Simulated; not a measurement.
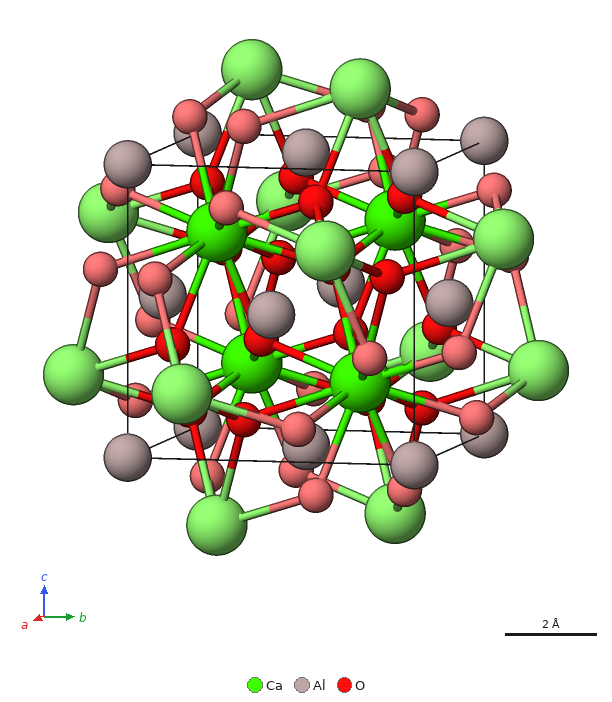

The structure as given in the input (ball-and-stick view of the cell 4 times as large as that of the calculation, set on its symmetry axes, seen slightly off an axis; neighbours outside the cell are drawn fainter).

CaAlO₄: single-point calculation

The run: single-point calculation of CaAlO₄ (6 atoms in the cell). Method and program: DFT PBE, scalar-relativistic, plane waves, PAW, no spin polarisation.

The structure was made by a generator, so it may or may not be a known phase. Figures and captions count atoms from 1; the log counts them from 0 in places.

### Input
```yaml
crystal:
  lattice:
    - [0.0, 3.2557337, 3.2557337]
    - [3.2557337, 0.0, 3.2557337]
    - [3.2557337, 3.2557337, 0.0]
  atoms:
    - { symbol: Ca, position: [0.75, 0.75, 0.75] }
    - { symbol: Al, position: [0.0, 0.0, 0.0] }
    - { symbol: O, position: [0.37436201, 0.37436201, 0.87691396] }
    - { symbol: O, position: [0.87691396, 0.37436201, 0.37436201] }
    - { symbol: O, position: [0.37436201, 0.37436201, 0.37436201] }
    - { symbol: O, position: [0.37436201, 0.87691396, 0.37436201] }
basis:
  ecutwfc: 420
kpoints:
  mp_grid: { grid: [4, 4, 4] }
hamiltonian:
  xc: pbe
scf:
  occupations: { method: gaussian, width: 0.1 }
  lower_state_search: "off"
output:
  forces: true
  stress: true
  eigenvalues: true
```

Hardware: 1 thread of Intel Xeon (Granite Rapids), 192 GiB of memory available, shared host.

Launched with:
```bash
dft run input.yaml --threads 1 --pin off --max-ram 2560MiB --backend cpu --events-out ev --progress --plain --runs-dir out
```

### The program's output
```
Engine: dft, x86_64-unknown-linux-gnu
Pseudopotentials: kind: paw
Pseudopotential: Ca, paw, valence charge 10, recommended cutoff 420 eV (normal), Ca.paw
Pseudopotential: Al, paw, valence charge 3, recommended cutoff 420 eV (normal), Al.paw
Pseudopotential: O, paw, valence charge 6, recommended cutoff 420 eV (normal), O.paw
Functional definition: PBE
  parameter kappa = 0.804
  parameter beta = 0.06672455060314922
  exchange = pbe_x(kappa = kappa, mu = beta*pi^2/3)
  correlation = pbe_c(beta = beta)
Crystal: 6 atoms, lattice volume = 69.020 Å³
Basis set: ecut = 420 eV, 1363 PW (Γ), exchange–correlation on 64×64×64 points (8 copies of the dense FFT grid, shifted against one another)
Bands: 25, of which v1, the nominal top of the filled ones, is band 19 counted from 1 (18 counted from 0)
Symmetry: 24 space group operations
Space group: F-43m (ITA 216), of the structure as read, at distance tolerance 4.1e-5 Å
k-points: 8 of 64 (time reversal used)
Non-local potential: Ca, projectors of the file, l = 0: 3, l = 1: 2, l = 2: 2
Non-local potential: Al, projectors of the file, l = 0: 2, l = 1: 2, l = 2: 1
Non-local potential: O, projectors of the file, l = 0: 2, l = 1: 2, l = 2: 1
PAW form: soft (Blöchl's): semilocal exchange-correlation on the pseudo side does not see the compensation charge
PAW one-centre angular grid: Ca, 110 points (default); XC on 64 Gauss nodes
PAW one-centre angular grid: Al, 110 points (default); XC on 64 Gauss nodes
PAW one-centre angular grid: O, 110 points (default); XC on 64 Gauss nodes
Initial density: superposition of atomic densities (neutral atoms: chi_scale 0, normalization atom), corrected by the library's trained network
Initial wavefunctions: pseudopotential atomic-orbital guess
Functional: x = pbe(κ = 0.804, μ = 0.2195149727645171), c = pbe(β = 0.06672455060314922)
SCF iter   1: F=—  HF=-4613.214388 eV  |F-HF|=—  |Δ(HF+E_count)|=         —  Δρ=1.77e-2  dr2=8.25e-2  ethr=1.77e-3  ⟨swp⟩=6.6  Hψ=1004  notcnv=0
preconditioner: auto → Kerker (q_TF=auto, 2.459 Å⁻¹)  [metal: Δε(μ)=0.035 eV  Ē_g=11.879 eV  σ=0.100 eV  W_gap=0.19  n_scr=14 (ndim 8)  ℏωp=26.4 eV  f_vac=0.000  D(μ)=7.20/eV (n_scr^D=112)]
SCF iter   2: F=—  HF=-4613.200945 eV  |F-HF|=—  |Δ(HF+E_count)|=   1.34e-2  Δρ=6.88e-3  dr2=2.62e-2  ethr=2.23e-4  ⟨swp⟩=1.0  Hψ=264  notcnv=0
SCF iter   3: F=—  HF=-4613.196809 eV  |F-HF|=—  |Δ(HF+E_count)|=   4.14e-3  Δρ=1.96e-3  dr2=1.01e-3  ethr=7.09e-5  ⟨swp⟩=1.0  Hψ=192  notcnv=0
SCF iter   4: F=—  HF=-4613.196692 eV  |F-HF|=—  |Δ(HF+E_count)|=   1.17e-4  Δρ=5.88e-4  dr2=5.52e-4  ethr=2.72e-6  ⟨swp⟩=2.5  Hψ=313  notcnv=0
SCF iter   5: F=—  HF=-4613.196615 eV  |F-HF|=—  |Δ(HF+E_count)|=   7.72e-5  Δρ=2.34e-4  dr2=3.63e-5  ethr=1.49e-6  ⟨swp⟩=1.0  Hψ=192  notcnv=0
SCF iter   6: F=—  HF=-4613.196629 eV  |F-HF|=—  |Δ(HF+E_count)|=   1.45e-5  Δρ=4.06e-5  dr2=1.25e-6  ethr=9.80e-8  ⟨swp⟩=2.1  Hψ=258  notcnv=0
SCF iter   7: F=—  HF=-4613.196629 eV  |F-HF|=—  |Δ(HF+E_count)|=   3.52e-8  Δρ=1.69e-5  dr2=2.22e-7  ethr=3.38e-9  ⟨swp⟩=1.1  Hψ=194  notcnv=0
SCF iter   8: F=-4613.196629 eV  HF=-4613.196629 eV  |F-HF|=1.36e-8  |Δ(HF+E_count)|=   3.14e-8  Δρ=4.09e-6  dr2=1.66e-8  ethr=2.70e-10  ⟨swp⟩=6.6  Hψ=700  notcnv=0
SCF 1 converged in 8 iterations: F = -4613.196629 eV  dr2 = 1.66e-8
  greatest PAW one-centre occupation: 0.995 electrons in one spin orbital (limit 2), on the Ca atom at site 0 (counted from 0), in its partial waves of l = 0
SCF converged after 8 iterations
Free energy (F): -4613.196629 eV
Harris-Foulkes:  -4613.196629 eV  (|F-HF|=1.36e-8)
Internal energy: -4613.157169 eV  (E = F + TS)
E sigma→0 (E₀):  -4613.176899 eV
Entropy (-TS):   -0.039460 eV (-6.577 meV/atom)
Fermi energy:    7.485152 eV
--- Per-component energies (eV) ---
  E_band       = -127.833171
  E_kinetic    = 978.003586
  E_local      = -1902.236957  (includes V_loc(G=0)·N_el)
  E_nonlocal   = 267.890392
  E_hartree    = 650.057948
  E_xc         = -466.433753
  E_vxc        = -569.114323  (∫ρ·V_xc dr)
  E_paw        = -1950.589749  (= ΣΔE_a)
  E_vpaw       = -202.497581  (= ΣTr[D̂ρ^β])
  E_aug_tail   = 0.008964  (compensation charges beyond the density's cutoff)
  E_ewald      = -2189.857599
  E_smearing   = -0.039460  (= −TS)
  E_closure    = -0.000000  (closes the sum)
  Σ components = -4613.196629   (vs F -4613.196629, Δ=0.00e0)
--- Forces (eV/Å), atoms counted from 1 ---
  atom   1  Ca    -0.00000000     0.00000000    -0.00000000
  atom   2  Al    -0.00000000     0.00000000    -0.00000000
  atom   3  O      0.27945448     0.27945448    -0.27945448
  atom   4  O     -0.27945448     0.27945448     0.27945448
  atom   5  O     -0.27945448    -0.27945448    -0.27945448
  atom   6  O      0.27945448    -0.27945448     0.27945448
  max |Σ_I F_I| component: 1.67e-16 eV/Å
--- Stress (GPa, compression-positive) ---
       -2.605864       0.000000      -0.000000
        0.000000      -2.605864      -0.000000
       -0.000000      -0.000000      -2.605864
  P = ⅓ Tr σ = -2.6059 GPa (-26.059 kbar)
--- Band table (eV; the first three rows and the last of 8) ---
  k-point 0: bands = ["-32.5972", "-13.6516", "-13.6516", "-13.6516", "-11.7671", "-8.7658", "-8.7658", "-8.7658", "1.2825", "2.5847", "2.5847", "2.5847", "3.6306", "3.6306", "4.8037", "7.4449", "7.4449", "7.4449", "8.1966", "8.1966", "8.1966", "10.4496", "10.4496", "10.4496", "13.7803"]
  k-point 1: bands = ["-32.5958", "-13.7592", "-13.6557", "-13.6557", "-11.3976", "-9.1919", "-8.7906", "-8.7906", "1.6713", "2.3240", "2.8412", "2.8412", "3.9215", "3.9215", "5.7988", "6.6998", "6.6998", "7.4574", "7.5817", "8.1535", "8.1535", "9.9905", "10.7818", "10.7818", "13.5562"]
  k-point 2: bands = ["-32.5943", "-13.8477", "-13.6598", "-13.6598", "-10.8743", "-9.7799", "-8.8153", "-8.8153", "1.5127", "3.0819", "3.0819", "3.1895", "4.7398", "4.7398", "5.4229", "5.4229", "5.6599", "7.1083", "7.4704", "8.1404", "8.1404", "10.8829", "11.2413", "11.2413", "13.2352"]
  k-point 7: bands = ["-32.5934", "-13.7766", "-13.7144", "-13.7074", "-10.4408", "-10.2417", "-8.8781", "-8.8059", "1.7687", "3.0567", "3.1985", "3.5062", "4.7937", "5.0471", "5.0787", "5.1351", "6.4863", "6.6128", "7.4717", "7.6396", "8.0386", "10.3299", "11.4673", "12.3595", "12.7183"]
```

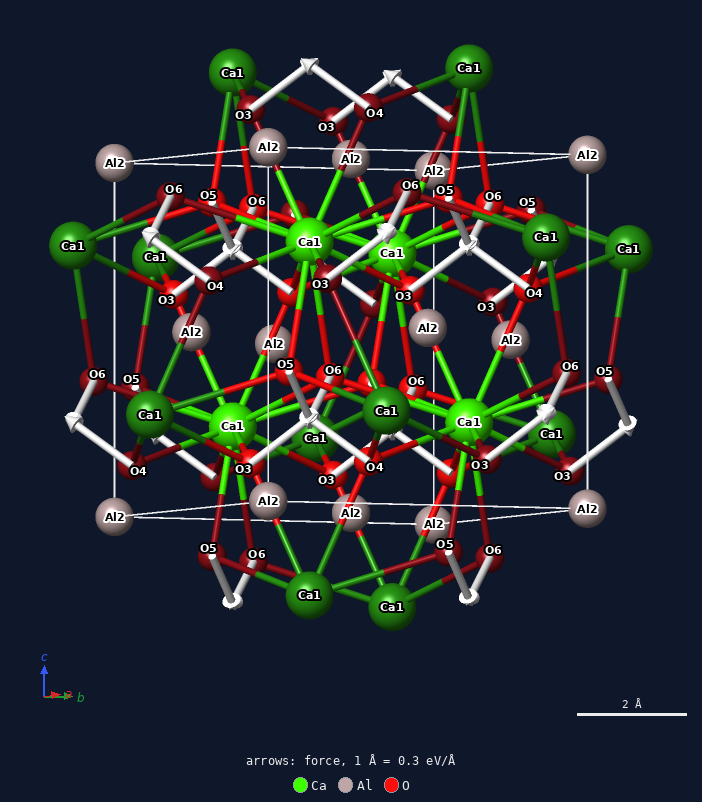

Forces on the atoms as white arrows (ball-and-stick view of the cell 4 times as large as that of the calculation, set on its symmetry axes, seen at an oblique angle; neighbours outside the cell are drawn fainter; atoms are numbered from 1 in the order of the input). The largest act on all 4 O atoms (0.48 eV/Å). The geometry is not a stationary point of this energy.

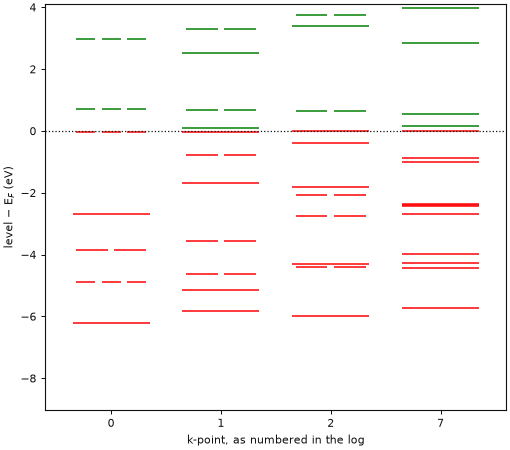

Kohn–Sham levels near the Fermi level (dotted) at the few k-points that the log prints; levels within 0.02 eV of each other stand side by side. The system is metallic on the full mesh.

### Key numbers

- outcome: converged
- space group (tolerance 0.01 Å): F-43m (216)
- electrons treated: 37
- free energy: −4613.1966 eV
- Fermi energy: 7.485 eV
- gap on the k-point mesh: none (metallic)
- pressure: −2.61 GPa
- largest force (length of the vector): 0.484 eV/Å
- wall time: 1.1 s
- peak memory: 0.34 GiB

### Remarks

The cell holds an odd number of electrons but the run has no spin polarisation, so it comes out as a metal.
